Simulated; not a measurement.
# LiMg2(100) (C2/m bulk, the cell from a database of computed structures, not from a measurement, 8 atomic planes (those closer than 0.6 Å count as one), 12 Å, Mg-terminated, slab composition Mg3Li): simulated STM

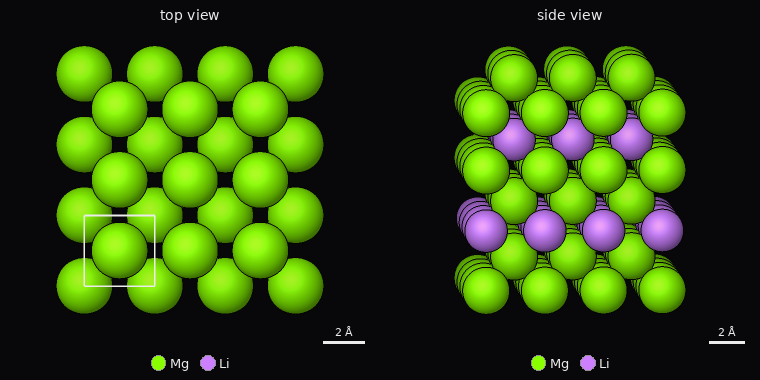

The relaxed structure from above and from the side.

All numbers here come from DFT PBE, scalar-relativistic, plane waves, PAW. Cutoff 420 eV, 17 × 17 k-points, Gaussian smearing 0.1 eV, dipole correction. The slab is a cut without reconstruction beyond its cell, at the source's lattice constants, with its lower half held fixed and the rest relaxed. No spin polarisation. The run couldn't confirm all of its levels under its output density. The run warns that the functional's potential is rough in the thin density of the vacuum, where the tip is; weak contrasts and barriers may feel it.

The STM signal is simulated in the Tersoff–Hamann approximation. Bias windows are sharp sums over the levels of the k mesh.

```xyz
8
Lattice="3.4538 0.0000 0.0000 0.0000 3.4649 0.0000 0.0000 0.0000 32.1819" Properties=species:S:1:pos:R:3 pbc="T T T"
Mg    0.0000    0.0043   10.0000
Mg    1.7269    1.7398   11.8813
Li    0.0000    0.0117   13.5158
Mg    1.7269    1.7485   15.1503
Mg    0.0000    0.0152   17.0780
Li    1.7269    1.7476   18.7703
Mg    0.0000    0.0158   20.4565
Mg    1.7269    1.7476   22.3912
```

The last single point, restarted from the relaxation's density, took 3 min on 1 thread of Arm Neoverse V2, with other jobs on the host, peak memory 1 GiB.

## 1. One image

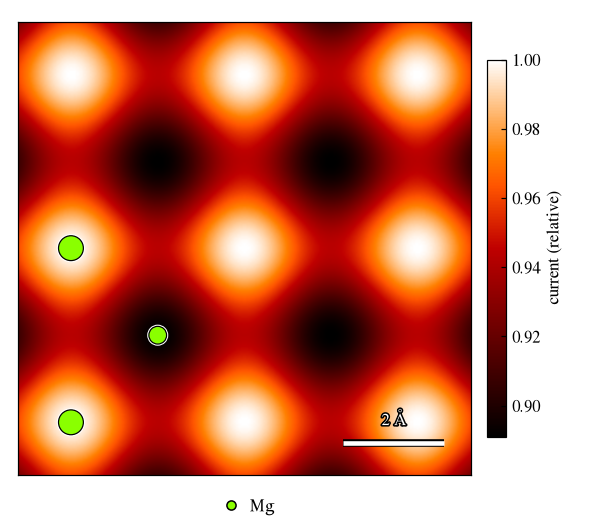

Constant-height image 4.0 Å above the topmost atom of this surface, sample bias −2.00 V. The atoms seen from above are drawn over one corner (deeper ones smaller).

> What lies under the maxima and minima of this image?

The brightest spots lie over the top Mg atoms; the darkest points are over the sites above the Mg atoms 1.9 Å below the top plane. The brightest point carries 1.1 times the current of the darkest. So weak a contrast (1.12 times) depends on the k-mesh and on the tip.

## 2. Approach curves

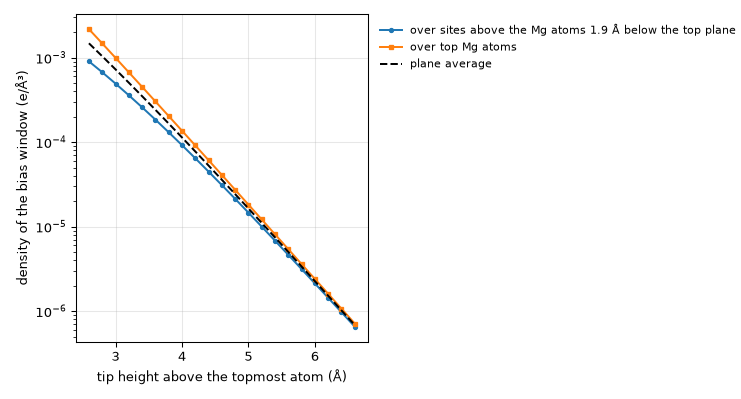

Approach curves over this surface at a sample bias of +0.50 V.

> Estimate the decay constant and the apparent barrier, and compare with the vacuum level, which the run puts 3.39 eV above zero bias.

Near 4 Å the plane average falls as exp(−1.90 z/Å), a factor of 6.7 per ångström, which gives an apparent barrier of 3.4 eV (0.952 eV Å² times the slope squared). The upper edge of the window lies 2.89 eV under the vacuum level. The apparent barrier is above 2.89 eV. At 4 Å the 0.25 eV of states nearest the upper edge carry 42 % of the density.

## 3. States by depth

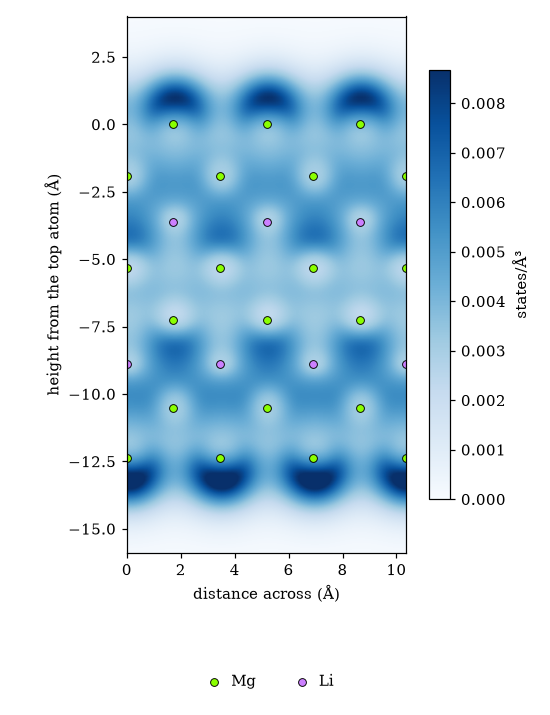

Density of all states between +0.25 and +0.50 eV (zero: the Fermi level) of this surface: side view, averaged along the second cell vector.

The picture shows the smooth PAW orbitals' density alone; the shares below count all of it.

> How is this energy window spread over the atomic planes?

The window holds 0.91 states per cell. Shares by plane (space cut midway between planes), top to bottom: Mg 20 %, Mg 10 %, Li 10 %, Mg 9 %, Mg 8 %, Li 11 %, Mg 11 %, Mg 21 %; the outer planes' shares include the vacuum, and density in a gap between layers is shared out between the planes on either side. The outer planes of both faces hold more than their share.

## 4. Bias series

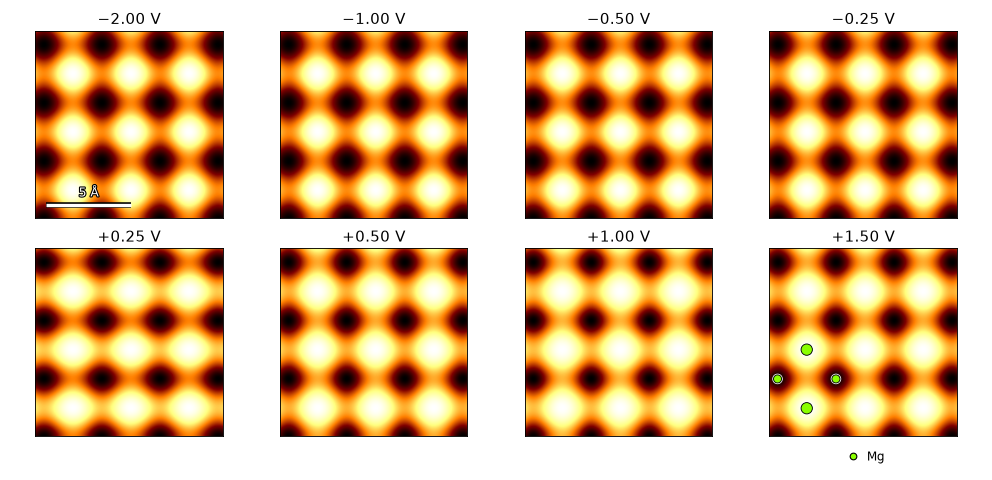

Constant-current images of this surface at 8 sample biases, each on its own colour scale; the last has the atoms seen from above drawn over one corner (deeper ones smaller).

> How do the images change with bias?

```json
{"bias": "−2.00 V", "set point (e/Å³)": "9.1 × 10⁻⁴", "corrugation": "14 pm", "brightest over": "top Mg atoms"}
{"bias": "−1.00 V", "set point (e/Å³)": "5.8 × 10⁻⁴", "corrugation": "11 pm", "brightest over": "top Mg atoms"}
{"bias": "−0.50 V", "set point (e/Å³)": "3.7 × 10⁻⁴", "corrugation": "15 pm", "brightest over": "top Mg atoms"}
{"bias": "−0.25 V", "set point (e/Å³)": "3.0 × 10⁻⁴", "corrugation": "20 pm", "brightest over": "top Mg atoms"}
{"bias": "+0.25 V", "set point (e/Å³)": "4.0 × 10⁻⁴", "corrugation": "36 pm", "brightest over": "top Mg atoms"}
{"bias": "+0.50 V", "set point (e/Å³)": "7.3 × 10⁻⁴", "corrugation": "41 pm", "brightest over": "top Mg atoms"}
{"bias": "+1.00 V", "set point (e/Å³)": "1.3 × 10⁻³", "corrugation": "53 pm", "brightest over": "top Mg atoms"}
{"bias": "+1.50 V", "set point (e/Å³)": "2.7 × 10⁻³", "corrugation": "43 pm", "brightest over": "top Mg atoms"}
```

The slab has states at the Fermi level, so this model gives a current down to small biases. Its work function (top face) is 3.39 eV.

The weakest contrasts here depend on the k mesh and on the tip.
